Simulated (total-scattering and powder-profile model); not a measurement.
# MoPO₅: the same powder, randomly packed and textured

MoPO₅, tetragonal, space group P4/n (No. 85), with a = 6.206 Å and c = 4.214 Å (computed by DFT). The lines were simulated for Cu Kα₁ radiation, once for crystallites that point in all directions alike and once for a sample with a preferred orientation. Lines that stand closer than their width are drawn as one, and each pattern is scaled to its own strongest.

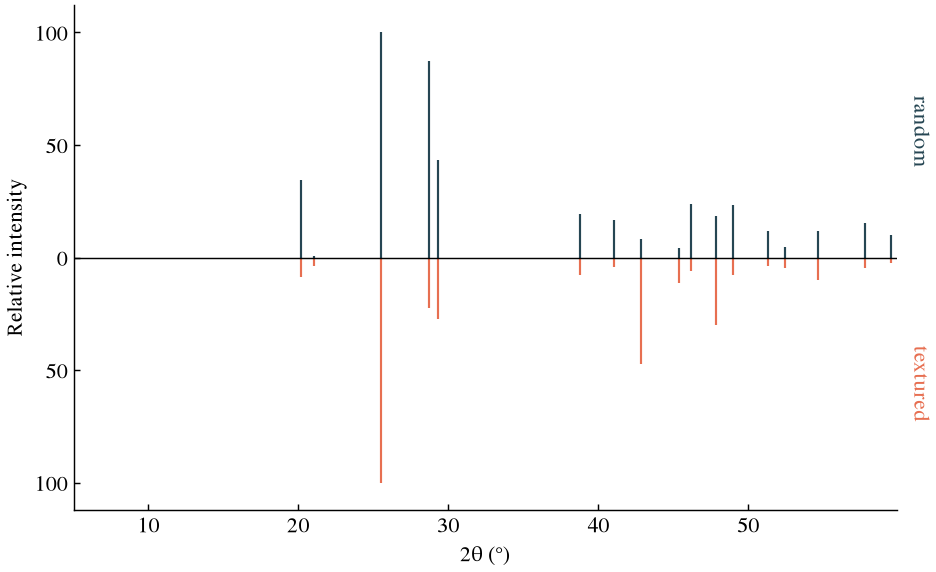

(200) at 28.7° changes most, from 87 % to 22 % of the strongest peak. The texture follows the March–Dollase function with parameter 0.5, under 1: crystallites lie mostly with (001) planes parallel to the sample's surface, as plates do, and reflections of planes near to them gain. Positions don't change, so such a pattern still fits the lattice but not the intensities that the structure alone would give.
